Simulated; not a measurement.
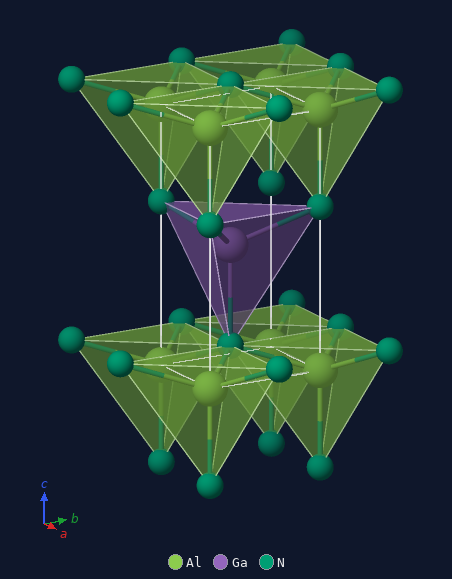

Drawn in the polyhedral manner and seen slightly off an axis. One conventional unit cell is framed, with atoms on its boundary repeated. A few atoms beyond the faces are included.

AlGaN2, space group P3m1 (No. 156), a = 3.15 Å, b = 3.15 Å, c = 5.11 Å, α = 90.00°, β = 90.00°, γ = 120.00°.

Theory: DFT PBE+D3(BJ), scalar-relativistic, plane waves, PAW. Numerical settings: wavefunction cutoff 420 eV, k-points on a 9×9×6 grid, Gaussian smearing of 0.02 eV, no spin polarisation.

Question: Predict the gap.

Answer: A semiconductor at this level, with a gap of 2.84 eV on the k-mesh (the true edges may lie between mesh points, so the gap can be somewhat smaller).

It goes back to a structure listed in the Materials Project. The geometry was optimised with DFT PBE+D3(BJ), scalar-relativistic, plane waves, PAW.

Cost: the PBE+D3(BJ) cell relaxation behind this (4 atoms in its input) needed 14 s of wall time on one thread of Intel Xeon Platinum 8488C (Sapphire Rapids), with a peak memory of 0.41 GiB. The host was shared, so the time is rough. The program was a development build.
